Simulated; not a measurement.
# AlN (F-43m): N_i (6-fold void), q = +1, part 2 of 2

How does the lattice of AlN (F-43m) respond to N_i (6-fold void) at charge +1, and which states lie at the filling edge? The model is a cell of 54 host atoms with 1 N put in.

Plane-wave PAW DFT, r2SCAN; relaxation and single points of a defect supercell at fixed charge in a uniform background.

So far: Starting point; Relaxation, r2SCAN.

## (2) Relaxation, r2SCAN (continued)

Level of this step: plane-wave PAW DFT, r2SCAN; relaxation of all atoms of a defect supercell at fixed charge in a uniform background; PAW set soft_1.

The steps of the relaxation:

```csv
step,energy less that of the first step (eV),largest force component (eV/Å)
1,0.0000,7.5431
2,-2.2760,4.3770
3,-3.2726,1.3092
4,-3.7021,1.5967
5,-3.8029,1.5003
6,-4.2430,0.7380
7,-4.5835,0.9422
8,-4.9049,1.0736
9,-5.1998,1.2212
10,-5.4020,0.7142
11,-5.4991,0.6926
12,-5.6498,0.8406
13,-5.6953,0.3068
14,-5.6948,0.4832
15,-5.7346,0.1702
16,-5.7366,0.0554
17,-5.7372,0.0436
18,-5.7373,0.0086
```

Relaxation step 14 was tried and not accepted.

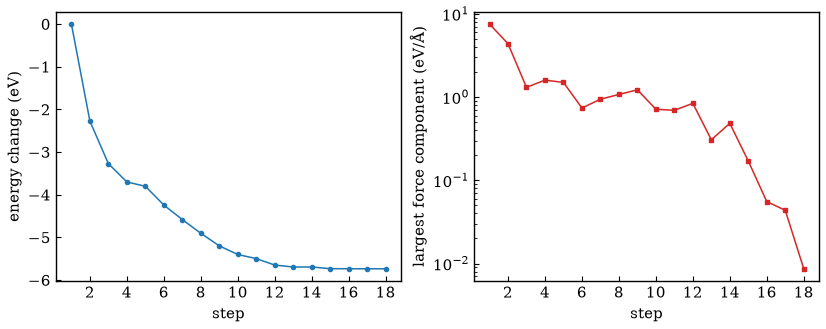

Energy and largest force along the relaxation.

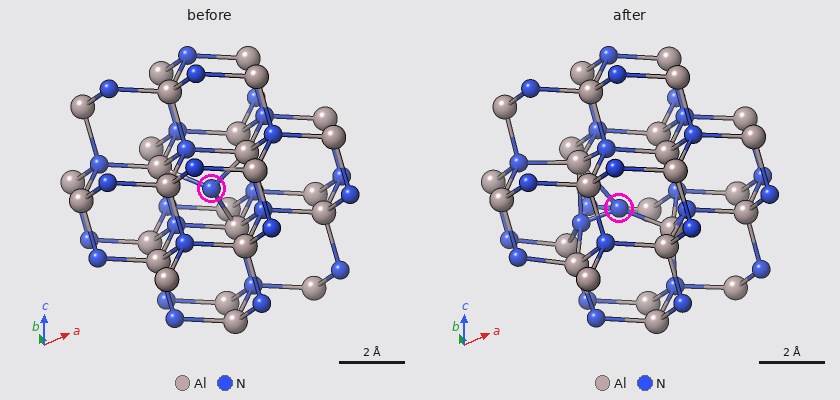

Before and after: the atoms that start within 5 Å of the centre. N55, which moves most, is ringed if it is among them.

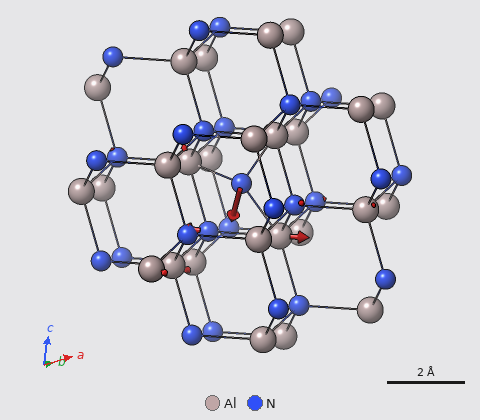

Displacements in the relaxation from the typed sites near the centre, exaggerated, the mean shift taken out; the longest in the cell stands for 1.09 Å.

The atoms that moved most (Å, from the sites as typed, ahead of the random displacement, the mean shift of all atoms taken out):

```csv
atom,dx,dy,dz,length
N55,0.360,-0.790,0.664,1.093
N44,0.336,-0.257,-0.243,0.487
Al7,-0.294,0.268,0.234,0.462
Al45,0.096,0.104,-0.112,0.181
Al49,0.086,-0.139,0.070,0.178
Al43,-0.080,-0.111,-0.089,0.163
N2,-0.095,0.083,-0.011,0.127
N8,-0.012,0.063,0.048,0.080
```

The largest force component ends at 0.0086 eV/Å, within the tolerance of 0.02 eV/Å. The energy fell by 5.74 eV, counted from the randomly displaced start.

Neighbours of N55 at the end:

```csv
atom,distance (Å)
N44,1.274
Al7,1.779
Al45,1.939
N2,2.533
N8,2.541
Al43,2.622
Al49,2.698
N40,2.726
N46,2.769
```

Among the atoms that came to bonding distance: N44–N55 1.27 Å (from 1.81).

## (3) Single point

The relaxed structure is kept and the sampling changed to a 2×2×2 shifted mesh. This run also reports how far each state near the gap is spread.

The sampling is now a 2×2×2 shifted mesh.

The input, qp1.point/input.yaml:

```yaml
crystal:
  checkpoint: "../qp1.relax.run"
  host: checkpoint
total_charge: 1
basis:
  ecutwfc: 500
  xc_grid: 2
hamiltonian:
  xc: r2scan
  pseudopotentials: { kind: paw, paw: { folder: soft_1 } }
kpoints:
  mp_grid: { grid: [2, 2, 2], shift: [0.5, 0.5, 0.5] }
scf:
  occupations: { method: fermi_dirac, width: 0.01 }
  max_iter: 100
output:
  forces: true
  eigenvalues: true
  charged_corrections:
    epsilon: 4.64
    static_epsilon: 8.51
    defect_position: [0.875, 0.208333, 0.208333]
  eigenstates: { localisation: true }
  populations: true
checkpoint:
  read: "../qp1.relax.run"
  write: "../qp1.point.run"
  compress: false
  write_wavefunctions: false
  write_every: 100000
```

The run is started by

```console
$ dft run input.yaml --threads 4 --pin off --max-ram 7536MiB --backend cpu --events-out ev --progress --plain --runs-dir out
```

Numbers of over 12 decimals in the logs are rounded to 6 here.

The log of the run:

```text
[...]
crystal.checkpoint: the structure is that of <dir>, a `relax` run, at its step 18: its result, under r2scan at a charge of 1 e; 55 atoms read, 0 with a starting moment; crystal.structure_sha256 for this input is
[...]
Crystal: 55 atoms, lattice volume = 563.102 Å³
Basis set: ecut = 500 eV, 14331 PW (Γ), exchange–correlation on 144×144×144 points (8 copies of the dense FFT grid, shifted against one another)
Bands: 165, of which v1, the nominal top of the filled ones, is band 110 counted from 1 (109 counted from 0)
Symmetry: 1 space group operations
[...]
k-points: 4 of 8 (time reversal used)
[...]
SCF iter   8: F=-25455.636982 eV  HF=-25455.636982 eV  |F-HF|=1.19e-9  |Δ(HF+E_count)|=   2.20e-8  Δρ=1.31e-6  dr2=9.23e-9  dr2_τ=1.26e-9  ethr=4.55e-11  ⟨swp⟩=14.8  Hψ=3619  notcnv=0
SCF 1 converged in 8 iterations: F = -25455.636982 eV  dr2 = 9.23e-9
[...]
SCF converged after 8 iterations
Free energy (F): -25455.636982 eV
[...]
Internal energy: -25455.636982 eV  (E = F + TS)
E sigma→0 (E₀):  -25455.636982 eV
Fermi energy:    8.287778 eV
[...]
--- Forces (eV/Å), atoms counted from 1 ---
  atom   1  Al     0.02262181    -0.00616765    -0.01864645
  atom   2  N     -0.09018843    -0.03724268    -0.10838058
  atom   3  Al     0.07070266     0.07307043     0.00936143
  atom   4  N     -0.05129263    -0.01990947    -0.04192891
  [... 2 atoms left out ...]
  atom   7  Al     0.18472789    -0.05319067     0.05798823
  [... 1 atom left out ...]
  atom   9  Al     0.02443471    -0.02269409     0.06202344
  [... 28 atoms left out ...]
  atom  38  N     -0.05991587    -0.00461485    -0.05303351
  [... 1 atom left out ...]
  atom  40  N     -0.04278466    -0.05539511    -0.09284923
  [... 3 atoms left out ...]
  atom  44  N     -0.28619527    -0.32053136    -0.38438570
  atom  45  Al     0.01239947    -0.00414353     0.10179457
  [... 9 atoms left out ...]
  atom  55  N      0.08160867     0.32048371     0.22012116
  max |Σ_I F_I| component: 2.75e-2 eV/Å
--- Charged-cell corrections in eV (Makov–Payne, q = +1.000 e, ε = 4.640 of the electrons, 8.510 with the ions) ---
[...]
E_corr1          = +0.542727  (monopole, q²α_M/2εL)
  F Makov-Payne    = n/a  (the rows are of the electrons' constant alone; dft place-levels tells what screens the charge)
[...]
--- Band table (eV) ---
[...]
[... further k-points left out ...]
--- Löwdin populations: 55 sites ---
  site symbol       q [e]
     0     Al      1.8701
     1      N      6.0291
     2     Al      1.8574
     3      N      6.0408
  [... 2 atoms left out ...]
     6     Al      1.8717
  [... 1 atom left out ...]
     8     Al      1.8603
  [... 28 atoms left out ...]
    37      N      6.0340
  [... 1 atom left out ...]
    39      N      6.0439
  [... 3 atoms left out ...]
    43      N      5.4653
    44     Al      1.8353
  [... 9 atoms left out ...]
    54      N      5.2663
  spilling = 0.008017 (of n_electrons = 220.000000)
```

Run time: 54 s. Hardware: 4 threads of Intel Xeon Platinum 8259CL at 2.50GHz (Skylake/Cascade Lake), shared host; peak memory 2.6 GiB.

Reading the cycles: dr2 is the Hartree energy of the density residual (eV), the measure of convergence; HF is the Harris–Foulkes estimate of the energy, which meets the free energy F at convergence.

Under r2SCAN at a 2×2×2 shifted mesh the largest force component on this structure is 0.38 eV/Å, so it isn't at rest in these settings.

From eigenstates.tsv, first k-point; energies on the run's zero. The participation number counts the atoms that a state is spread over, of 55; bands count from 0.

```csv
spin,band,energy (eV),occupation,participation,largest share on,share
both,104,6.480,2.00,30.4,N14,0.06
both,105,6.535,2.00,31.9,N30,0.05
both,106,6.555,2.00,32.0,N16,0.06
both,107,6.767,2.00,27.4,N6,0.06
both,108,6.794,2.00,27.6,N52,0.06
both,109,7.797,2.00,4.6,N44,0.33
both,110,8.483,0.00,3.6,N55,0.46
both,111,11.639,0.00,27.7,Al7,0.12
both,112,11.907,0.00,46.7,Al49,0.04
both,113,12.036,0.00,46.6,Al41,0.04
both,114,12.217,0.00,51.1,Al47,0.03
```

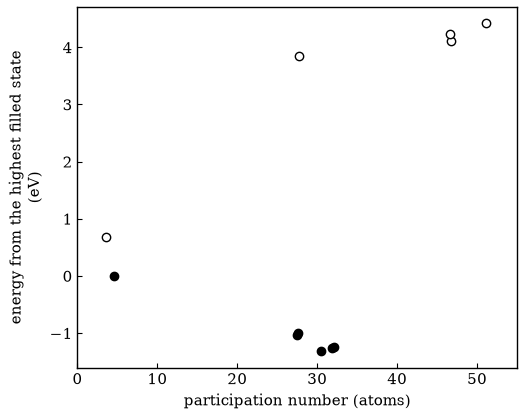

States next to the filling edge at the first k-point: energy against spread. Filled marks are occupied, open marks empty.

Under r2SCAN at the first k-point of a 2×2×2 shifted mesh, the highest filled state is spread over 5 of 55 atoms, and the lowest empty one, 0.69 eV above it, is spread over 4 of 55 atoms.

Valence electrons by atom (Löwdin), nearest atoms first, with the excess over far atoms of the same element, which can also hold differences between inequivalent host sites (the log counts sites from 0):

```csv
atom,distance from the centre (Å),electrons,excess
N55,1.10,5.266,-0.773
Al3,1.81,1.857,-0.017
N40,1.85,6.044,0.005
Al45,1.90,1.835,-0.039
N2,1.92,6.029,-0.010
Al7,2.08,1.872,-0.003
N44,2.12,5.465,-0.574
N38,2.81,6.034,-0.005
```

From the caveats of place-levels on the r2SCAN run of this state at a 2×2×2 shifted mesh, each cut to its opening words:

- charge +1: the far atoms show a dipole or second moment of the defect's charge, for which the correction takes or leaves out 0.162 eV: further moments aren't read, and [...]

## (4) Outcome

| Item | Value |
| --- | --- |
| charge | +1 |
| total moment | none, the run has no spin polarisation |
| energy over the lowest state of this charge, uncorrected | 0.72 eV |
| energy gained in the first finished relaxation of this state as set up | 5.74 eV, from the start as set up |
| largest displacement from the places given at the start | 1.09 Å |
| neighbours of N55 | N 1.27, Al 1.78, Al 1.94, N 2.53, N 2.54, Al 2.62 Å |
| correction by place-levels, image charge and alignment (r2SCAN) | 0.41 eV |
| highest filled state at the first k-point | spread over 5 of 55 atoms |
| lowest empty state at the first k-point | 0.69 eV above it, spread over 4 of 55 atoms |

**Reading.** At charge +1 the cell relaxes by 5.74 eV from its start (a figure that depends in part on that start) in its first finished relaxation; after the last one (r2SCAN) atoms stand up to 1.09 Å from the places given at the start; at the first k-point the highest filled state is spread over 5 of 55 atoms and the lowest empty one lies 0.69 eV above it. place-levels (r2SCAN) holds charge +1 at 2 μB (lowest) and 0 μB (0.73 eV over the lowest), and puts (+1/0) at 1.84 eV above the valence top, with a gap of 3.92 eV. Another run of this charge, with another spin or start, lies 0.72 eV lower under r2SCAN at a 2×2×2 shifted mesh, so this is not the ground state. The energy fell by 5.737 eV from the randomly displaced start; against the sites as typed, N55 ends farthest off, by 1.09 Å, once the mean shift is taken out. N55 ends 1.10 Å from where it was put, so the defect's name tells the start alone. What this leaves open: r2SCAN makes the gap too small and tends to spread out bound carriers; force components of up to 0.38 eV/Å remain in a run at the final settings.

[Logs are printed without paths, hosts, clocks, repeated set-up lines and the standing remarks that a program may print on its own settings, such as how far it seeks lower states.]

[Hosts, paths, dates, database ids (printed as entryN), source tags and the programs' standing remarks are cut or masked in the printed files.]

[A defect's name tells the site on which it was built; relaxed atoms can leave that site.]

[For some hosts the program warned that the k-mesh of the response run may be too coarse for force constants and the static dielectric constant; such warnings are not shown here.]
